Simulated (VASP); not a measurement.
## SrMoO4: electronic free energy of the static lattice less the lowest against volume, fitted and tested on a withheld row

System: SrMoO4, 2 Sr, 2 Mo and 8 O in the cell, space group I4_1/a. From the study “SrMoO4: structure and properties in VASP”.

Method: PBEsol; plane waves and PAW (Sr_sv, Mo_sv, O) (VASP 6.6.1). Settings shared by all rows: PAW datasets (Sr_sv, Mo_sv, O), PAW release PBE 64, 6×6×6 k-mesh, ENCUT 520 eV, ISMEAR 0, SIGMA 0.05 eV. Semilocal functionals usually underestimate gaps. Spin-orbit coupling is left out; it would split some degenerate bands. No search among competing phases was made, and a listed structure need not be the one stable at ambient conditions. All values are for a static lattice at zero temperature.

Each row is one run; the cell is scaled evenly and the fractional positions agree within 0.0002.

Results; the value marked ? is withheld:

```
volume (Å³/atom)  electronic free energy of the static lattice less the lowest (meV/atom)
          13.556                                                                    29.48
          13.845                                                                    12.82
          14.133                                                                     3.23
          14.422                                                                     0.00
           14.71                                                                     2.48
          14.999                                                                    10.13
          15.287                                                                        ?
```

**Question.** Choose a law, fit it, and give the withheld electronic free energy of the static lattice less the lowest (volume = 15.287 Å³/atom).

**Law.** Energy against volume follows the Birch–Murnaghan form, which is a polynomial in the Eulerian strain: third order, a cubic in t = (V/14.422)^(−2/3) − 1. In symbols, E = c0 + c1 t + c2 t² + c3 t³, with electronic free energy of the static lattice less the lowest in meV/atom.

**Fit.** Least squares on 6 rows gives c0 = -0.0027614, c1 = 20.4151, c2 = 16043 and c3 = 1674.32.

```
volume (Å³/atom)          t  computed     fit  computed − fit
          13.556   0.042148     29.48  29.482          -0.002
          13.845   0.027594     12.82  12.812           0.008
          14.133   0.013586      3.23   3.240          -0.010
          14.422          0      0.00  -0.003           0.003
           14.71  -0.013095      2.48   2.477           0.003
          14.999  -0.025813     10.13  10.131          -0.001
```

The slope vanishes at t = -6.36e-4, so the minimum lies at V = 14.422 × (1 + t)^(−3/2) = 14.44 Å³/atom. There B = V d²E/dV² = (4/9)(1 + t)² (d²E/dt²) / V = 158 GPa.

Shape and fractional positions are held, so this modulus can lie above that of a cell free to relax.

**Prediction.** At volume = 15.287 Å³/atom, t = -0.038088, so the law predicts 22.400 meV/atom. The computed value is 22.40 meV/atom, within one unit of its last digit of the prediction. The row lies beyond the fitted rows, so this is an extrapolation. The miss is of the size of the rounding of the printed values.

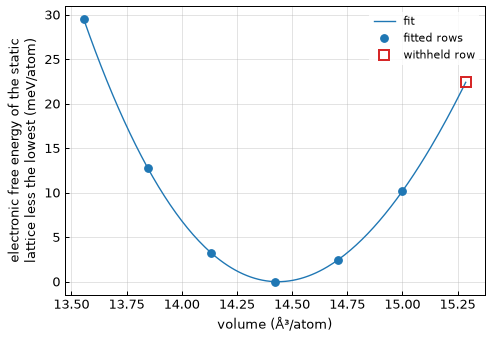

The rows, the fitted law and the withheld row.

Measured cost of this study's runs, whether or not they are used above (VASP, SCF, PBEsol, SrMoO4, 12 atoms, k-mesh 6×6×6, cutoff 520 eV): 7 runs, 62 to 86 s each, on 8 MPI ranks of Intel Xeon Platinum 8259CL at 2.50GHz (Skylake/Cascade Lake), shared host.

[Lines on the potential files, build, host, timing and source positions are cut from VASP's logs without a mark.]

[Logs are printed without paths, hosts, clocks, repeated set-up lines and the standing remarks that a program may print on its own settings, such as how far it seeks lower states.]

[Hosts, paths, dates, database ids (printed as entryN), source tags and the programs' standing remarks are cut or masked in the printed files.]

[A measured line is paired with the nearest computed mode of its activity, which favours agreement.]

[In band tables of VASP the shares of atoms and orbitals are scaled to a sum of 1 inside the atoms' spheres.]
